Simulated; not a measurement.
# C (Fd-3m): N_C, q = −1, part 2 of 2

Wanted: the geometry of N_C at charge −1 in C (Fd-3m), and the states that it brings. We take a cell of 216 host atoms with 1 C taken out and 1 N put in.

Plane-wave PAW DFT, PBEsol and HSE06; relaxation and single points of a defect supercell at fixed charge in a uniform background.

So far. Step 2 (Geometry, PBEsol): Among the bonds that opened: C106–N109 1.54 to 2.16 Å.

## Step 3: Levels and charges at this geometry

Level of this step: plane-wave PAW DFT, PBEsol; single point of a supercell at fixed charge in a uniform background.

The relaxed structure is kept and the sampling changed to a 2×2×2 shifted mesh. This run also reports how far each state near the gap is spread.

The sampling is now a 2×2×2 shifted mesh.

The input, qm1.semi/input.yaml:

```yaml
crystal:
  checkpoint: "../qm1.relax.run"
  host: checkpoint
total_charge: -1
basis:
  ecutwfc: 420
  xc_grid: 2
hamiltonian:
  xc: pbesol
kpoints:
  mp_grid: { grid: [2, 2, 2], shift: [0.5, 0.5, 0.5] }
scf:
  occupations: { method: fixed }
  max_iter: 100
output:
  forces: true
  charged_corrections:
    epsilon: 5.87
    static_epsilon: 5.87
    defect_position: [0.416667, 0.416667, 0.416667]
  eigenvalues: true
  eigenstates: { localisation: true }
  populations: true
checkpoint:
  read: "../qm1.relax.run"
  write: "../qm1.semi.run"
  compress: false
  write_wavefunctions: false
  write_every: 100000
```

Command:

```
$ dft run input.yaml --threads 10 --pin off --max-ram 65945MiB --backend cuda --events-out ev --progress --plain --runs-dir out
```

Numbers of over 12 decimals in the logs are rounded to 6 here.

Output:

```text
[...]
crystal.checkpoint: the structure is that of <dir>, a `relax` run, at its step 12: its result, under pbesol at a charge of -1 e; 216 atoms read, 0 with a starting moment; crystal.structure_sha256 for this input is
[...]
GPU FFT provider: cuFFT
GPU libraries: cuBLAS 13.8.2, cuFFT 12.4.0, cuSOLVER 12.3.4
Crystal: 216 atoms, lattice volume = 1203.251 Å³
Basis set: ecut = 420 eV, 23583 PW (Γ), exchange–correlation on 144×144×144 points (8 copies of the dense FFT grid, shifted against one another)
Bands: 649, of which v1, the nominal top of the filled ones, is band 433 counted from 1 (432 counted from 0)
Symmetry: 1 space group operations
[...]
k-points: 4 of 8 (time reversal used)
[...]
GPU buffer pool allocated for 373248 grid points (all kernels)
[...]
iter 1 solved again at ethr=4.25e-7 eV; its pass at ethr=3.10e-3 eV (dr2=3.68e-3 eV) is discarded
[...]
SCF iter   6: F=-53391.305676 eV  HF=-53391.305676 eV  |F-HF|=9.75e-10  |Δ(HF+E_count)|=   3.24e-8  Δρ=5.72e-7  dr2=3.18e-9  ethr=1.15e-11  ⟨swp⟩=15.8  Hψ=15008  notcnv=0
SCF 1 converged in 6 iterations: F = -53391.305676 eV  dr2 = 3.18e-9
[...]
SCF converged after 6 iterations
Free energy (F): -53391.305676 eV
[...]
Internal energy: -53391.305676 eV  (E = F + TS)
E sigma→0 (E₀):  -53391.305676 eV
Fermi energy:    17.059007 eV
[...]
--- Forces (eV/Å), atoms counted from 1 ---
  atom   1  C      0.00721277     0.00790927     0.00813978
  atom   2  C      0.00421262     0.00687855     0.00773768
  [... 28 atoms left out ...]
  atom  31  C     -0.01043507    -0.01408198    -0.01669473
  [... 54 atoms left out ...]
  atom  86  C     -0.00657819    -0.01231112    -0.00700214
  [... 15 atoms left out ...]
  atom 102  C     -0.00392948    -0.00972549    -0.00899987
  [... 2 atoms left out ...]
  atom 105  C      0.07414420     0.03140805     0.03030899
  atom 106  C      0.14040736     0.10094677     0.09891910
  atom 107  C     -0.00086587    -0.00758015     0.03710813
  atom 108  C     -0.00796005     0.04037600    -0.00155100
  atom 109  N     -0.10810820    -0.09169744    -0.11150896
  [... 1 atom left out ...]
  atom 111  C     -0.00396498     0.00442669    -0.00806963
  atom 112  C     -0.00700067    -0.01216356     0.00258653
  [... 104 atoms left out ...]
  max |Σ_I F_I| component: 1.31e-5 eV/Å
--- Charged-cell corrections in eV (Makov–Payne, q = -1.000 e, ε = 5.870) ---
[...]
E_corr1          = +0.327192  (monopole, q²α_M/2εL)
[...]
--- Band table (eV) ---
[...]
[... further k-points left out ...]
--- Löwdin populations: 216 sites ---
  site symbol       q [e]
     0      C      3.9904
     1      C      3.9909
  [... 28 atoms left out ...]
    30      C      3.9900
  [... 54 atoms left out ...]
    85      C      3.9901
  [... 15 atoms left out ...]
   101      C      3.9901
  [... 2 atoms left out ...]
   104      C      3.8964
   105      C      4.2799
   106      C      3.8961
   107      C      3.8962
   108      N      5.1367
  [... 1 atom left out ...]
   110      C      3.9900
   111      C      3.9900
  [... 104 atoms left out ...]
  spilling = 0.003342 (of n_electrons = 866.000000)
```

Elapsed: 9.5 s, on 1 × NVIDIA H100 80GB HBM3 with 10 threads of AMD EPYC 7R13 (Zen 3), shared host; peak memory 3.4 GiB; 56 s of CPU time.

Under PBEsol at a 2×2×2 shifted mesh the largest force component on this structure is 0.14 eV/Å, so it isn't at rest in these settings.

From eigenstates.tsv, first k-point; energies on the run's zero. The participation number counts the atoms that a state is spread over, of 216; bands count from 0.

| spin | band | energy (eV) | occupation | participation | largest share on | share |
| --- | --- | --- | --- | --- | --- | --- |
| both | 427 | 12.687 | 2.00 | 144.5 | C141 | 0.02 |
| both | 428 | 12.713 | 2.00 | 176.8 | C39 | 0.01 |
| both | 429 | 12.977 | 2.00 | 91.2 | N109 | 0.08 |
| both | 430 | 13.251 | 2.00 | 209.4 | C116 | 0.01 |
| both | 431 | 13.533 | 2.00 | 26.4 | N109 | 0.17 |
| both | 432 | 17.003 | 2.00 | 6.1 | C106 | 0.38 |
| both | 433 | 18.099 | 0.00 | 206.7 | C146 | 0.01 |
| both | 434 | 18.109 | 0.00 | 198.5 | C147 | 0.01 |
| both | 435 | 18.138 | 0.00 | 204.1 | C149 | 0.01 |
| both | 436 | 18.217 | 0.00 | 170.7 | C165 | 0.01 |
| both | 437 | 18.233 | 0.00 | 183.1 | C167 | 0.01 |

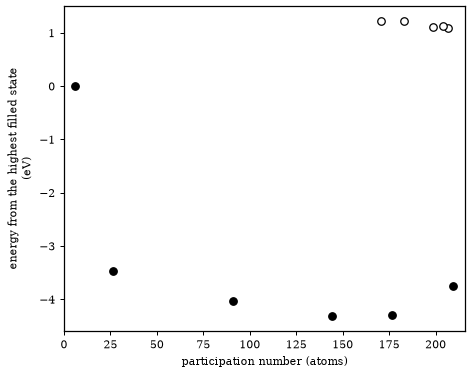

States next to the filling edge at the first k-point: energy against spread. Filled marks are occupied, open marks empty.

Under PBEsol at the first k-point of a 2×2×2 shifted mesh, the highest filled state is spread over 6 of 216 atoms, and the lowest empty one, 1.10 eV above it, is spread over 207 of 216 atoms.

Löwdin populations of the atoms near the centre, and their excess over far atoms of the same element, which can also hold differences between inequivalent host sites (the log counts sites from 0):

| atom | distance from the centre (Å) | electrons | excess |
| --- | --- | --- | --- |
| N109 | 0.33 | 5.137 | - |
| C108 | 1.53 | 3.896 | -0.094 |
| C107 | 1.53 | 3.896 | -0.094 |
| C105 | 1.53 | 3.896 | -0.094 |
| C106 | 1.82 | 4.280 | 0.290 |
| C112 | 2.47 | 3.990 | 0.000 |
| C102 | 2.47 | 3.990 | 0.000 |
| C111 | 2.48 | 3.990 | 0.000 |

## Step 4: Relaxation, HSE06

A change of functional changes the forces, most of all where a carrier localises, so the structure is relaxed again under HSE06.

The sampling is now the zone centre alone.

The input, qm1.hrelax/input.yaml:

```yaml
crystal:
  checkpoint: "../qm1.relax.run"
  host: checkpoint
total_charge: -1
basis:
  ecutwfc: 420
  xc_grid: 2
hamiltonian:
  xc: hse06
kpoints:
  mp_grid: { grid: [1, 1, 1] }
scf:
  occupations: { method: fixed }
  max_iter: 100
output:
  forces: true
  charged_corrections:
    epsilon: 5.87
    static_epsilon: 5.87
    defect_position: [0.416667, 0.416667, 0.416667]
relax:
  f_tol: 0.02
  max_steps: 40
  escape_saddle: false
checkpoint:
  read: "../qm1.relax.run"
  write: "../qm1.hrelax.run"
  compress: false
  write_wavefunctions: true
  write_every: 100000
```

Output:

```text
[...]
Warning: checkpoint.read: hamiltonian.xc differs: saved pbesol, current hse06; the SCF iterates under this deck's functional from the saved state
[...]
exact exchange: scf.exx.singularity resolves to wigner_seitz, which cuts the screened interaction at the faces of the exchange supercell's Wigner-Seitz cell, so that each pair interacts once, at the shortest of its separations (the periodic images that this [...]
[...]
davidson cushion auto → on  (no smearing: the cushion is to keep the highest requested band from converging to the state above it; pin scf.eigensolver.cushion to override)
[...]
GPU FFT provider: cuFFT
GPU libraries: cuBLAS 13.8.2, cuFFT 12.4.0, cuSOLVER 12.3.4
Crystal: 216 atoms, lattice volume = 1203.251 Å³
Basis set: ecut = 420 eV, 23583 PW (Γ), exchange–correlation on 144×144×144 points (8 copies of the dense FFT grid, shifted against one another)
[...]
--- Relaxed structure (4 steps of the walk, 4 accepted, 0 SCFs on fresh bases) ---
  F+E_penalty+E_count = -54301.09758685 eV   max|allowed force component| = 6.505e-3 eV/Å
  atoms:
    - { symbol: C, position: [-0.000250, -0.000191, 0.000124] }
    - { symbol: C, position: [0.000323, 0.166458, 0.166773] }
    [... 28 atoms left out ...]
    - { symbol: C, position: [0.252032, 0.416866, 0.251762] }
    [... 54 atoms left out ...]
    - { symbol: C, position: [0.415853, 0.251446, 0.581007] }
    [... 15 atoms left out ...]
    - { symbol: C, position: [0.415853, 0.580692, 0.251761] }
    [... 2 atoms left out ...]
    - { symbol: C, position: [0.339036, 0.330704, 0.331019] }
    - { symbol: C, position: [0.317061, 0.515669, 0.515984] }
    - { symbol: C, position: [0.502014, 0.330709, 0.493987] }
    - { symbol: C, position: [0.502014, 0.493673, 0.331024] }
    - { symbol: N, position: [0.435109, 0.397623, 0.397938] }
    [... 1 atom left out ...]
    - { symbol: C, position: [0.581277, 0.416868, 0.581007] }
    - { symbol: C, position: [0.581277, 0.580692, 0.417183] }
    [... 104 atoms left out ...]
[key lines of the parts left out:]
Free energy (F): -54301.097587 eV
Fermi energy:    16.595756 eV
```

The job ended after 25 s (1 × NVIDIA H100 80GB HBM3 with 10 threads; peak memory 2.8 GiB; 75 s of CPU time).

Relaxation path:

| step | energy less that of the first step (eV) | largest force component (eV/Å) |
| --- | --- | --- |
| 1 | 0.0000 | 0.2615 |
| 2 | -0.0045 | 0.1059 |
| 3 | -0.0052 | 0.0463 |
| 4 | -0.0053 | 0.0065 |

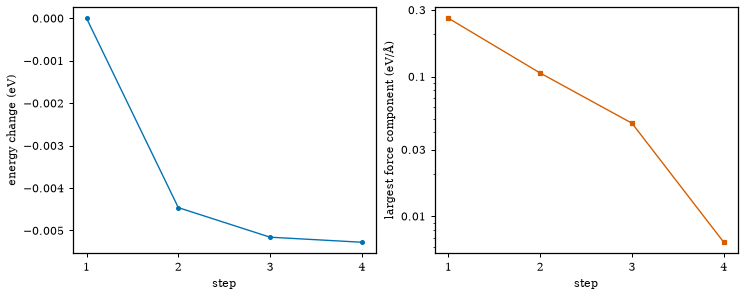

Energy and largest force along the relaxation.

The atoms that moved most (Å):

| atom | dx | dy | dz | length |
| --- | --- | --- | --- | --- |
| N109 | 0.003 | -0.008 | -0.009 | 0.013 |
| C106 | 0.001 | 0.006 | 0.006 | 0.008 |

The largest force component ends at 0.0065 eV/Å, within the tolerance of 0.02 eV/Å. The energy fell by 0.01 eV.

Neighbours of N109 at the end:

| atom | distance (Å) |
| --- | --- |
| C107 | 1.434 |
| C108 | 1.434 |
| C105 | 1.434 |
| C106 | 2.175 |
| C78 | 2.280 |
| C103 | 2.280 |
| C88 | 2.280 |
| C112 | 2.500 |
| C111 | 2.500 |
| C102 | 2.500 |
| C86 | 2.500 |
| C31 | 2.500 |
| C16 | 2.500 |

## Step 5: Single point

This run also reports how far each state near the gap is spread.

The input, qm1.hyb/input.yaml:

```yaml
crystal:
  checkpoint: "../qm1.hrelax.run"
  host: checkpoint
total_charge: -1
basis:
  ecutwfc: 420
  xc_grid: 2
hamiltonian:
  xc: hse06
kpoints:
  mp_grid: { grid: [1, 1, 1] }
scf:
  occupations: { method: fixed }
  max_iter: 100
output:
  forces: true
  charged_corrections:
    epsilon: 5.87
    static_epsilon: 5.87
    defect_position: [0.416667, 0.416667, 0.416667]
  eigenvalues: true
  eigenstates: { localisation: true }
  populations: true
checkpoint:
  read: "../qm1.hrelax.run"
  write: "../qm1.hyb.run"
  compress: false
  write_wavefunctions: false
  write_every: 100000
```

Output:

```text
[...]
Warning: the atoms were moved onto the symmetric positions of the space group found under crystal.symmetry.tolerance 1.0e-5 (fractional; [...]
Warning: at least one further symmetry operation maps every atom of the structure, as the run holds it, onto an atom to within 1.75e-5 (fractional), and is not used: to satisfy it, and what else the atoms miss by up to 2.00e-5, twice [...]
[...]
GPU FFT provider: cuFFT
GPU libraries: cuBLAS 13.8.2, cuFFT 12.4.0, cuSOLVER 12.3.4
Crystal: 216 atoms, lattice volume = 1203.251 Å³
Basis set: ecut = 420 eV, 23583 PW (Γ), exchange–correlation on 144×144×144 points (8 copies of the dense FFT grid, shifted against one another)
Bands: 649, of which v1, the nominal top of the filled ones, is band 433 counted from 1 (432 counted from 0)
Symmetry: 2 space group operations
[...]
k-points: 1
[...]
atom 107  C      0.00075195    -0.00028712     0.00370506
  atom 108  C      0.00075195     0.00370506    -0.00028712
  atom 109  N     -0.00409559    -0.00444215    -0.00444215
  [... 1 atom left out ...]
  atom 111  C     -0.00072211     0.00057497     0.00070859
  atom 112  C     -0.00072211     0.00070859     0.00057497
  [... 104 atoms left out ...]
  max |Σ_I F_I| component: 2.29e-5 eV/Å
--- Charged-cell corrections in eV (Makov–Payne, q = -1.000 e, ε = 5.870) ---
[...]
E_corr1          = +0.327192  (monopole, q²α_M/2εL)
[...]
--- Band table (eV) ---
[...]
--- Löwdin populations: 216 sites ---
  site symbol       q [e]
     0      C      3.9890
     1      C      3.9895
  [... 28 atoms left out ...]
    30      C      3.9884
  [... 54 atoms left out ...]
    85      C      3.9884
  [... 15 atoms left out ...]
   101      C      3.9884
  [... 2 atoms left out ...]
   104      C      3.8849
   105      C      4.3101
   106      C      3.8849
   107      C      3.8849
   108      N      5.1647
  [... 1 atom left out ...]
   110      C      3.9884
   111      C      3.9884
  [... 104 atoms left out ...]
  spilling = 0.003683 (of n_electrons = 866.000000)
[key lines of the parts left out:]
Free energy (F): -54301.097587 eV
Fermi energy:    16.595749 eV
```

It took 12 s on 1 × NVIDIA H100 80GB HBM3 with 10 threads; peak memory 2.7 GiB; 31 s of CPU time.

Under HSE06 at the zone centre alone, the highest filled state is spread over 5 of 216 atoms, and the lowest empty one, 1.74 eV above it, is spread over 200 of 216 atoms.

## Step 6: Single point on the relaxed structure

The energy is taken again at one point at (¼, ¼, ¼), on the same structure.

The sampling is now one point at (¼, ¼, ¼).

The input, qm1.hybq/input.yaml:

```yaml
crystal:
  checkpoint: "../qm1.hrelax.run"
  host: checkpoint
total_charge: -1
basis:
  ecutwfc: 420
  xc_grid: 2
hamiltonian:
  xc: hse06
kpoints:
  mp_grid: { grid: [1, 1, 1], shift: [0.25, 0.25, 0.25] }
scf:
  occupations: { method: fixed }
  max_iter: 100
output:
  forces: true
  charged_corrections:
    epsilon: 5.87
    static_epsilon: 5.87
    defect_position: [0.416667, 0.416667, 0.416667]
  eigenvalues: true
checkpoint:
  read: "../qm1.hrelax.run"
  write: "../qm1.hybq.run"
  compress: false
  write_wavefunctions: false
  write_every: 100000
```

Output:

```text
[...]
Warning: kpoints.mp_grid.shift: disabling space-group detection — at a shift other than 0 and half a step a hybrid functional's run that is held to the crystal's symmetry can end above its lowest state, and by default nothing tells of it, so the full k-mesh [...]
[...]
GPU FFT provider: cuFFT
GPU libraries: cuBLAS 13.8.2, cuFFT 12.4.0, cuSOLVER 12.3.4
Crystal: 216 atoms, lattice volume = 1203.251 Å³
Basis set: ecut = 420 eV, 23583 PW (Γ), exchange–correlation on 144×144×144 points (8 copies of the dense FFT grid, shifted against one another)
Bands: 649, of which v1, the nominal top of the filled ones, is band 433 counted from 1 (432 counted from 0)
Symmetry: 1 space group operations
k-points: 1
[...]
GPU buffer pool allocated for 373248 grid points (all kernels)
[...]
SCF iter   7: F=-54285.689372 eV  HF=-54285.689391 eV  |F-HF|=1.90e-5  |Δ(HF+E_count)|=   4.57e-5  Δρ=2.60e-5  dr2=2.07e-5  ethr=2.79e-8  ⟨swp⟩=4.0  Hψ=1643  notcnv=0
[...]
Fermi energy:    16.781273 eV
[...]
--- Forces (eV/Å), atoms counted from 1 ---
  atom   1  C     -0.00418389    -0.00819053    -0.00816333
  atom   2  C     -0.00750058    -0.00796055    -0.00796531
  [... 28 atoms left out ...]
  atom  31  C      0.00277213    -0.01756688     0.03094500
  [... 54 atoms left out ...]
  atom  86  C      0.03568434     0.02986182     0.01227451
  [... 15 atoms left out ...]
  atom 102  C      0.03554617     0.01245756     0.02966607
  [... 2 atoms left out ...]
  atom 105  C     -0.05224168     0.04089475     0.04086845
  atom 106  C     -0.20144981     0.00984754     0.00997088
  atom 107  C     -0.06262381     0.05908039    -0.02634015
  atom 108  C     -0.06265104    -0.02677081     0.05909444
  atom 109  N      0.33592428    -0.17531129    -0.17520868
  [... 1 atom left out ...]
  atom 111  C     -0.01045276    -0.02740810     0.01505886
  atom 112  C     -0.01028810     0.01522377    -0.02729664
  [... 104 atoms left out ...]
  max |Σ_I F_I| component: 2.10e-4 eV/Å
--- Charged-cell corrections in eV (Makov–Payne, q = -1.000 e, ε = 5.870) ---
[...]
E_corr1          = +0.327192  (monopole, q²α_M/2εL)
[...]
--- Band table (eV) ---
[...]
[key lines of the parts left out:]
Free energy (F): -54302.496680 eV
```

The job ended after 21 s (1 × NVIDIA H100 80GB HBM3 with 10 threads; peak memory 5 GiB).

Under HSE06 at one point at (¼, ¼, ¼) the largest force component on this structure is 0.34 eV/Å, so it isn't at rest in these settings. Filled and empty levels lie 2.03 eV apart.

From the caveats of place-levels on the HSE06 run of this state at one point at (¼, ¼, ¼), each cut to its opening words:

- charge −1: how wide its charge is, is not read beside other atoms or cores, and a band state would take no correction

## Step 7: Outcome

| Item | Value |
| --- | --- |
| charge | −1 |
| total moment | none, the run has no spin polarisation |
| energy gained in the first finished relaxation of this state as set up | 13.21 eV, from the randomly displaced start |
| largest displacement from the ideal sites (HSE06) | 0.35 Å, counted against the far atoms |
| neighbours of N109 (HSE06) | C 1.43, C 1.43, C 1.43, C 2.17, C 2.28, C 2.28, C 2.28 Å |
| correction by place-levels, image charge and alignment (HSE06) | 0.32 eV |
| move of N109 off its site | 0.35 Å |
| highest filled state at the first k-point (PBEsol, 2×2×2 shifted mesh) | spread over 6 of 216 atoms |
| lowest empty state at the first k-point (PBEsol, 2×2×2 shifted mesh) | 1.10 eV above it, spread over 207 of 216 atoms |
| highest filled state at the first k-point (HSE06, zone centre alone) | spread over 5 of 216 atoms |
| lowest empty state at the first k-point (HSE06, zone centre alone) | 1.74 eV above it, spread over 200 of 216 atoms |

In words: At charge −1 the cell relaxes by 13.21 eV from its start (a figure that depends in part on that start) in its first finished relaxation; after the last one (HSE06) atoms stand up to 0.35 Å from the ideal sites; at the first k-point (PBEsol, 2×2×2 shifted mesh) the highest filled state is spread over 6 of 216 atoms and the lowest empty one lies 1.10 eV above it. place-levels (HSE06) holds charge −1 at 0 μB, and puts (0/−1) at 4.61 eV above the valence top, with a gap of 5.32 eV. The energy fell by 13.207 eV from the randomly displaced start; against the sites as typed, N109 ends farthest off, by 0.33 Å, once the mean shift is taken out. Under PBEsol at a 2×2×2 shifted mesh the largest force component on this structure is 0.14 eV/Å, so it isn't at rest in these settings. Under HSE06, from the first step to the last the energy fell by 0.005 eV, and the largest move was 0.013 Å (N109). Limits (HSE06 results): no wide search over starts, one cell size, no temperature.

[Logs are printed without paths, hosts, clocks, repeated set-up lines and the standing remarks that a program may print on its own settings, such as how far it seeks lower states.]

[Hosts, paths, dates, database ids (printed as entryN), source tags and the programs' standing remarks are cut or masked in the printed files.]

[A defect's name tells the site on which it was built; relaxed atoms can leave that site.]

[For some hosts the program warned that the k-mesh of the response run may be too coarse for force constants and the static dielectric constant; such warnings are not shown here.]
